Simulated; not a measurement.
## C4H6AlFO2: molecular dynamics (part 1 of 3)

C4H6AlFO2, SMILES [CH3][Al-]1([F])[O]C=CC=[O+]1, computed with RKS revPBE-d3bjatm/6-31G*.

The geometry comes from this level: PBE0-D4/def2-TZVP. Figures and captions count atoms from 1; the log counts them from 0 in places.

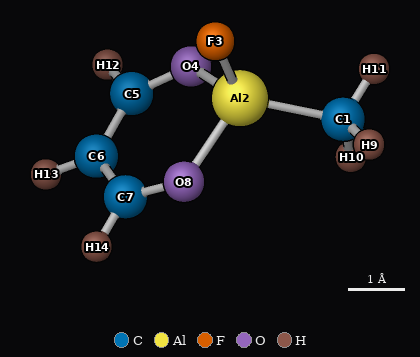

**Figure 1.** The starting structure (ball-and-stick view, seen at a tilt; atoms are numbered from 1 in the order of the input). Sticks mark near contacts. Bond lengths as drawn: Al–C 1.94 Å, Al–F 1.66 Å, Al–O 1.84 Å, C–C 1.39 Å, C–H 1.08 to 1.09 Å and C–O 1.27 Å.

### The input
```yaml
crystal:
  periodic: [false, false, false]
  atoms:
    - {symbol: C, position_ang: [0.455817, -2.427437, -0.604423]}
    - {symbol: Al, position_ang: [0.681214, -0.792260, 0.405943]}
    - {symbol: F, position_ang: [1.765635, -0.723527, 1.662024]}
    - {symbol: O, position_ang: [1.038111, 0.664188, -0.653905]}
    - {symbol: C, position_ang: [0.407683, 1.761972, -0.632937]}
    - {symbol: C, position_ang: [-0.738108, 2.024982, 0.107649]}
    - {symbol: C, position_ang: [-1.327441, 1.050517, 0.903634]}
    - {symbol: O, position_ang: [-0.900710, -0.130785, 1.063126]}
    - {symbol: H, position_ang: [0.120348, -3.248905, 0.035556]}
    - {symbol: H, position_ang: [-0.279808, -2.317909, -1.406696]}
    - {symbol: H, position_ang: [1.395793, -2.745635, -1.064847]}
    - {symbol: H, position_ang: [0.812015, 2.554124, -1.270814]}
    - {symbol: H, position_ang: [-1.194885, 3.002093, 0.044255]}
    - {symbol: H, position_ang: [-2.248462, 1.299281, 1.440034]}
basis:
  gaussian: {orbitals: "6-31G*"}
hamiltonian: {xc: {name: revPBE}, dispersion: d3bjatm}
md: {timestep: 1 fs, n_steps: 50, ensemble: nvt_nose_hoover, temperature: 300, initial_velocities: maxwell_boltzmann, seed: 650}
```

Hardware: 4 threads of Arm Neoverse V2, 23 GiB of memory available, shared host.

Command:
```bash
dft run in.yaml --threads 4 --pin off --events-out ev --progress --plain --max-ram 11315MiB
```

### Log
```
Functional definition: revPBE
  name "revPBE"
  cite "Zhang & Yang, Phys. Rev. Lett. 80, 890 (1998) doi:10.1103/PhysRevLett.80.890"
  cite "Perdew, Burke & Ernzerhof, Phys. Rev. Lett. 77, 3865 (1996) doi:10.1103/PhysRevLett.77.3865"
  parameter kappa = 1.245
  parameter beta = 0.06672455060314922
  exchange = pbe_x(kappa = kappa, mu = beta*pi^2/3)
  correlation = pbe_c(beta = beta)
1522 factors; their error is unknown
mean field evaluation 1: about -17638.0821 eV, gradient 8.5e1 eV
mean field evaluation 2: about -17612.2575 eV, gradient 1.4e2 eV
mean field evaluation 4: about -17652.4551 eV, gradient 9.7e0 eV
mean field evaluation 8: about -17652.6474 eV, gradient 3.7e-1 eV
mean field evaluation 16: about -17652.5505 eV, gradient 2.6e-3 eV
mean field -17652.55054314 eV, -648.7192671319 hartree, gradient 3.6e-5 eV, S^2 0.000000; 0 other end points of the search recorded, 0 dependent functions left out
the calculation of the forces begins
reference -17652.55060128 eV, -648.7192692684 hartree; 34, 34 occupied and 102, 102 virtual orbitals, 1522 factors
md step     0: t =     0.00 fs  T =   300.0 K  F+E_penalty+E_count = -17653.34282346 eV  E_kin = 0.465336 eV  conserved = -17652.87748747 eV  (31 SCF iters)
these checks for a lower state are left out or cut short: starts, cluster_reference, orbital_swaps, neighbouring_geometries, increment
1522 factors; their error is unknown
mean field -17652.49296867 eV, -648.7171513092 hartree, gradient 1.2e-5 eV, S^2 0.000000; 0 other end points of the search recorded, 0 dependent functions left out
the calculation of the forces begins
reference -17652.49302666 eV, -648.7171534402 hartree; 34, 34 occupied and 102, 102 virtual orbitals, 1522 factors
md step     1: t =     1.00 fs  T =   266.1 K  F+E_penalty+E_count = -17653.28581669 eV  E_kin = 0.412718 eV  conserved = -17652.87310015 eV  (34 SCF iters, 3 dispersion substeps)
[... from here on the SCF iterations and repeated set-up lines of each step are left out, up to the last step ...]
md step     2: t =     2.00 fs  T =   206.8 K  F+E_penalty+E_count = -17653.18695273 eV  E_kin = 0.320797 eV  conserved = -17652.86616626 eV  (34 SCF iters, 3 dispersion substeps)
md step     3: t =     3.00 fs  T =   179.6 K  F+E_penalty+E_count = -17653.14492484 eV  E_kin = 0.278625 eV  conserved = -17652.86633613 eV  (34 SCF iters, 3 dispersion substeps)
md step     4: t =     4.00 fs  T =   188.3 K  F+E_penalty+E_count = -17653.16207975 eV  E_kin = 0.292061 eV  conserved = -17652.87010224 eV  (34 SCF iters, 3 dispersion substeps)
md step     5: t =     5.00 fs  T =   201.0 K  F+E_penalty+E_count = -17653.18327789 eV  E_kin = 0.311832 eV  conserved = -17652.87160122 eV  (34 SCF iters, 3 dispersion substeps)
md step     6: t =     6.00 fs  T =   199.1 K  F+E_penalty+E_count = -17653.18008686 eV  E_kin = 0.308774 eV  conserved = -17652.87156367 eV  (34 SCF iters, 3 dispersion substeps)
md step     7: t =     7.00 fs  T =   182.2 K  F+E_penalty+E_count = -17653.15255963 eV  E_kin = 0.282650 eV  conserved = -17652.87027105 eV  (34 SCF iters, 3 dispersion substeps)
md step     8: t =     8.00 fs  T =   167.0 K  F+E_penalty+E_count = -17653.12548195 eV  E_kin = 0.259078 eV  conserved = -17652.86688737 eV  (34 SCF iters, 3 dispersion substeps)
md step     9: t =     9.00 fs  T =   182.6 K  F+E_penalty+E_count = -17653.14886604 eV  E_kin = 0.283204 eV  conserved = -17652.86629268 eV  (34 SCF iters, 3 dispersion substeps)
md step    10: t =    10.00 fs  T =   229.4 K  F+E_penalty+E_count = -17653.22710643 eV  E_kin = 0.355779 eV  conserved = -17652.87215501 eV  (34 SCF iters, 3 dispersion substeps)
md step    11: t =    11.00 fs  T =   261.1 K  F+E_penalty+E_count = -17653.27931472 eV  E_kin = 0.405038 eV  conserved = -17652.87535710 eV  (34 SCF iters, 3 dispersion substeps)
md step    12: t =    12.00 fs  T =   252.3 K  F+E_penalty+E_count = -17653.26104397 eV  E_kin = 0.391422 eV  conserved = -17652.87097939 eV  (35 SCF iters, 3 dispersion substeps)
md step    13: t =    13.00 fs  T =   233.9 K  F+E_penalty+E_count = -17653.22916764 eV  E_kin = 0.362863 eV  conserved = -17652.86793635 eV  (35 SCF iters, 3 dispersion substeps)
md step    14: t =    14.00 fs  T =   231.7 K  F+E_penalty+E_count = -17653.22722205 eV  E_kin = 0.359421 eV  conserved = -17652.86971155 eV  (34 SCF iters, 3 dispersion substeps)
md step    15: t =    15.00 fs  T =   235.2 K  F+E_penalty+E_count = -17653.23333438 eV  E_kin = 0.364808 eV  conserved = -17652.87073335 eV  (34 SCF iters, 3 dispersion substeps)
md step    16: t =    16.00 fs  T =   233.0 K  F+E_penalty+E_count = -17653.22919090 eV  E_kin = 0.361471 eV  conserved = -17652.87024066 eV  (34 SCF iters, 3 dispersion substeps)
md step    17: t =    17.00 fs  T =   225.7 K  F+E_penalty+E_count = -17653.21775382 eV  E_kin = 0.350048 eV  conserved = -17652.87055041 eV  (34 SCF iters, 3 dispersion substeps)
md step    18: t =    18.00 fs  T =   211.5 K  F+E_penalty+E_count = -17653.19576147 eV  E_kin = 0.328116 eV  conserved = -17652.87081520 eV  (34 SCF iters, 3 dispersion substeps)
md step    19: t =    19.00 fs  T =   193.2 K  F+E_penalty+E_count = -17653.16480772 eV  E_kin = 0.299612 eV  conserved = -17652.86868576 eV  (34 SCF iters, 3 dispersion substeps)
md step    20: t =    20.00 fs  T =   188.9 K  F+E_penalty+E_count = -17653.15671068 eV  E_kin = 0.292929 eV  conserved = -17652.86759594 eV  (34 SCF iters, 3 dispersion substeps)
md step    21: t =    21.00 fs  T =   204.4 K  F+E_penalty+E_count = -17653.18420673 eV  E_kin = 0.317015 eV  conserved = -17652.87136342 eV  (34 SCF iters, 3 dispersion substeps)
md step    22: t =    22.00 fs  T =   213.1 K  F+E_penalty+E_count = -17653.19883529 eV  E_kin = 0.330621 eV  conserved = -17652.87278640 eV  (34 SCF iters, 3 dispersion substeps)
md step    23: t =    23.00 fs  T =   203.6 K  F+E_penalty+E_count = -17653.18077398 eV  E_kin = 0.315760 eV  conserved = -17652.87000502 eV  (35 SCF iters, 3 dispersion substeps)
md step    24: t =    24.00 fs  T =   192.7 K  F+E_penalty+E_count = -17653.16328822 eV  E_kin = 0.298904 eV  conserved = -17652.86979495 eV  (35 SCF iters, 3 dispersion substeps)
md step    25: t =    25.00 fs  T =   184.3 K  F+E_penalty+E_count = -17653.15067532 eV  E_kin = 0.285852 eV  conserved = -17652.87065426 eV  (34 SCF iters, 3 dispersion substeps)
md step    26: t =    26.00 fs  T =   172.7 K  F+E_penalty+E_count = -17653.13112153 eV  E_kin = 0.267911 eV  conserved = -17652.86946240 eV  (35 SCF iters, 3 dispersion substeps)
md step    27: t =    27.00 fs  T =   165.5 K  F+E_penalty+E_count = -17653.11836314 eV  E_kin = 0.256637 eV  conserved = -17652.86840042 eV  (34 SCF iters, 3 dispersion substeps)
md step    28: t =    28.00 fs  T =   169.5 K  F+E_penalty+E_count = -17653.12551885 eV  E_kin = 0.262992 eV  conserved = -17652.86964284 eV  (34 SCF iters, 3 dispersion substeps)
md step    29: t =    29.00 fs  T =   174.9 K  F+E_penalty+E_count = -17653.13529832 eV  E_kin = 0.271351 eV  conserved = -17652.87154340 eV  (34 SCF iters, 3 dispersion substeps)
md step    30: t =    30.00 fs  T =   168.7 K  F+E_penalty+E_count = -17653.12414072 eV  E_kin = 0.261654 eV  conserved = -17652.87058457 eV  (34 SCF iters, 3 dispersion substeps)
md step    31: t =    31.00 fs  T =   159.9 K  F+E_penalty+E_count = -17653.10784843 eV  E_kin = 0.247986 eV  conserved = -17652.86846349 eV  (34 SCF iters, 3 dispersion substeps)
md step    32: t =    32.00 fs  T =   165.4 K  F+E_penalty+E_count = -17653.11661045 eV  E_kin = 0.256484 eV  conserved = -17652.86925003 eV  (34 SCF iters, 3 dispersion substeps)
md step    33: t =    33.00 fs  T =   183.0 K  F+E_penalty+E_count = -17653.14412874 eV  E_kin = 0.283798 eV  conserved = -17652.87004144 eV  (35 SCF iters, 3 dispersion substeps)
md step    34: t =    34.00 fs  T =   203.1 K  F+E_penalty+E_count = -17653.17567635 eV  E_kin = 0.315038 eV  conserved = -17652.87102375 eV  (34 SCF iters, 3 dispersion substeps)
md step    35: t =    35.00 fs  T =   213.1 K  F+E_penalty+E_count = -17653.19169520 eV  E_kin = 0.330481 eV  conserved = -17652.87235069 eV  (34 SCF iters, 3 dispersion substeps)
md step    36: t =    36.00 fs  T =   202.1 K  F+E_penalty+E_count = -17653.17244042 eV  E_kin = 0.313528 eV  conserved = -17652.87081931 eV  (34 SCF iters, 3 dispersion substeps)
md step    37: t =    37.00 fs  T =   182.5 K  F+E_penalty+E_count = -17653.13821390 eV  E_kin = 0.283005 eV  conserved = -17652.86785154 eV  (34 SCF iters, 3 dispersion substeps)
md step    38: t =    38.00 fs  T =   178.9 K  F+E_penalty+E_count = -17653.13121222 eV  E_kin = 0.277564 eV  conserved = -17652.86700565 eV  (34 SCF iters, 3 dispersion substeps)
md step    39: t =    39.00 fs  T =   198.6 K  F+E_penalty+E_count = -17653.16343561 eV  E_kin = 0.308034 eV  conserved = -17652.86953245 eV  (34 SCF iters, 3 dispersion substeps)
md step    40: t =    40.00 fs  T =   219.4 K  F+E_penalty+E_count = -17653.19818287 eV  E_kin = 0.340352 eV  conserved = -17652.87284198 eV  (35 SCF iters, 3 dispersion substeps)
md step    41: t =    41.00 fs  T =   215.2 K  F+E_penalty+E_count = -17653.19021422 eV  E_kin = 0.333757 eV  conserved = -17652.87240548 eV  (34 SCF iters, 3 dispersion substeps)
md step    42: t =    42.00 fs  T =   191.5 K  F+E_penalty+E_count = -17653.14886892 eV  E_kin = 0.297036 eV  conserved = -17652.86867956 eV  (34 SCF iters, 3 dispersion substeps)
md step    43: t =    43.00 fs  T =   180.9 K  F+E_penalty+E_count = -17653.12980111 eV  E_kin = 0.280665 eV  conserved = -17652.86682945 eV  (34 SCF iters, 3 dispersion substeps)
md step    44: t =    44.00 fs  T =   201.4 K  F+E_penalty+E_count = -17653.16250016 eV  E_kin = 0.312337 eV  conserved = -17652.86875151 eV  (34 SCF iters, 3 dispersion substeps)
md step    45: t =    45.00 fs  T =   234.5 K  F+E_penalty+E_count = -17653.21676199 eV  E_kin = 0.363759 eV  conserved = -17652.87263713 eV  (34 SCF iters, 3 dispersion substeps)
md step    46: t =    46.00 fs  T =   245.8 K  F+E_penalty+E_count = -17653.23367932 eV  E_kin = 0.381241 eV  conserved = -17652.87324641 eV  (34 SCF iters, 3 dispersion substeps)
md step    47: t =    47.00 fs  T =   227.1 K  F+E_penalty+E_count = -17653.20015161 eV  E_kin = 0.352252 eV  conserved = -17652.86988051 eV  (34 SCF iters, 3 dispersion substeps)
md step    48: t =    48.00 fs  T =   206.0 K  F+E_penalty+E_count = -17653.16289530 eV  E_kin = 0.319555 eV  conserved = -17652.86641674 eV  (34 SCF iters, 3 dispersion substeps)
md step    49: t =    49.00 fs  T =   213.4 K  F+E_penalty+E_count = -17653.17303967 eV  E_kin = 0.331070 eV  conserved = -17652.86612965 eV  (34 SCF iters, 3 dispersion substeps)
these checks for a lower state are left out or cut short: starts, cluster_reference, orbital_swaps, neighbouring_geometries, increment
1522 factors; their error is unknown
mean field evaluation 416: about -17652.4631 eV, gradient 1.4e-5 eV
mean field -17652.46312931 eV, -648.7160547330 hartree, gradient 1.4e-5 eV, S^2 0.000000; 0 other end points of the search recorded, 0 dependent functions left out
the calculation of the forces begins
reference -17652.46318692 eV, -648.7160568500 hartree; 34, 34 occupied and 102, 102 virtual orbitals, 1522 factors
1522 factors; their error is unknown
mean field -17652.46312931 eV, -648.7160547330 hartree, gradient 2.1e-5 eV, S^2 0.000000; 1 other end points of the search recorded, 0 dependent functions left out
the calculation of the forces begins
reference -17652.46318692 eV, -648.7160568500 hartree; 34, 34 occupied and 102, 102 virtual orbitals, 1522 factors
md step    50: t =    50.00 fs  T =   251.3 K  F+E_penalty+E_count = -17653.23414664 eV  E_kin = 0.389782 eV  conserved = -17652.86975118 eV  (34 SCF iters, 3 dispersion substeps)
```

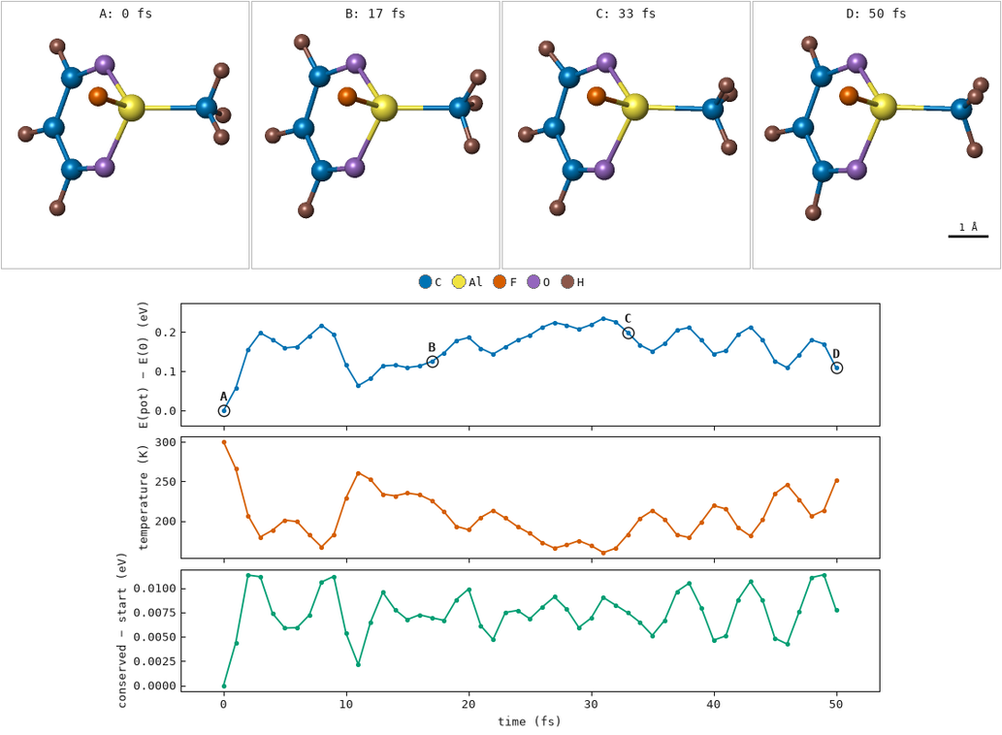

**Figure 2.** Frames of the molecular dynamics (ball-and-stick, seen at a tilt) above the curves, on which the letters mark them. The trajectory kept here has 51 frames over 50 fs. The temperature starts at 300 K, ranges from 160 to 300 K and averages 196 K over the second half. The potential energy ends 0.109 eV above its first value. The conserved quantity stays within 0.011 eV. After an unweighted best fit of the last frame on the first, the root-mean-square displacement is 0.41 Å, and H11 has moved furthest (0.88 Å).

```
Total energy: -17653.23420425 eV, -648.7443912142 hartree
Atom 0 at     0.451854    -2.536273    -0.595037 Å, force    -0.330014     0.099221    -0.140988 eV/Å
Atom 1 at     0.713841    -0.796845     0.387838 Å, force    -0.944787    -0.600812    -0.836485 eV/Å
Atom 2 at     1.783144    -0.688866     1.641096 Å, force     0.701348     0.032989     0.784934 eV/Å
Atom 3 at     1.051058     0.680700    -0.711307 Å, force    -0.167767     0.533111     0.012713 eV/Å
Atom 4 at     0.427364     1.823398    -0.625415 Å, force    -0.284555    -0.706577    -0.111596 eV/Å
Atom 5 at    -0.729932     2.061853     0.165657 Å, force    -0.411978     1.475999    -0.136104 eV/Å
Atom 6 at    -1.379894     1.057305     0.932466 Å, force    -0.321971    -0.551212     0.055905 eV/Å
Atom 7 at    -0.952332    -0.159256     1.093899 Å, force     0.187474     0.335282    -0.285889 eV/Å
Atom 8 at    -0.583197    -2.935322    -0.369261 Å, force     0.754024     0.166852    -0.030237 eV/Å
Atom 9 at     0.485812    -2.427134    -1.721110 Å, force     0.167057    -0.074410     0.813233 eV/Å
Atom 10 at     1.212144    -3.300236    -0.267571 Å, force    -0.517504     0.411097    -0.307496 eV/Å
Atom 11 at     0.821755     2.589879    -1.336078 Å, force    -0.277671    -0.048735     0.531206 eV/Å
Atom 12 at    -1.185399     3.113556     0.118579 Å, force     0.531376    -1.495558     0.088639 eV/Å
Atom 13 at    -2.395298     1.206267     1.418409 Å, force     0.914968     0.422753    -0.437835 eV/Å
Dipole moment:    -0.542417     0.676381    -0.309619 e Å
```

### Trajectory as extended XYZ (Å, eV, eV/Å), 33 of the 51 frames kept, from step=0 to step=50
```
14
Properties=species:S:1:pos:R:3:forces:R:3 step=0 time_fs=0.0 energy=-17653.34282 temperature=300.0
C     0.4558   -2.4274   -0.6044   -0.0125   0.0500   0.0102
Al    0.6812   -0.7923    0.4059    0.0602  -0.5400  -0.1824
F     1.7656   -0.7235    1.6620    0.5362   0.0124   0.6117
O     1.0381    0.6642   -0.6539    1.0276  -0.8294  -0.5401
C     0.4077    1.7620   -0.6329   -0.2354   0.9814  -0.2268
C    -0.7381    2.0250    0.1076   -0.1944   0.4524  -0.0098
C    -1.3274    1.0505    0.9036   -0.6107   0.8282   0.1090
O    -0.9007   -0.1308    1.0631   -0.1669  -1.3192   0.5170
H     0.1203   -3.2489    0.0356   -0.1206  -0.2785   0.2155
H    -0.2798   -2.3179   -1.4067   -0.2503   0.0176  -0.2819
H     1.3958   -2.7456   -1.0648    0.3179  -0.1052  -0.1639
H     0.8120    2.5541   -1.2708    0.1502   0.2814  -0.2288
H    -1.1949    3.0021    0.0443   -0.1714   0.3646  -0.0247
H    -2.2485    1.2993    1.4400   -0.3299   0.0843   0.1950
```

Timing: the run behind this (14 atoms in its input) needed 92 s of wall time on 4 threads of Arm Neoverse V2. The machine was shared with other jobs. The program was a development build.
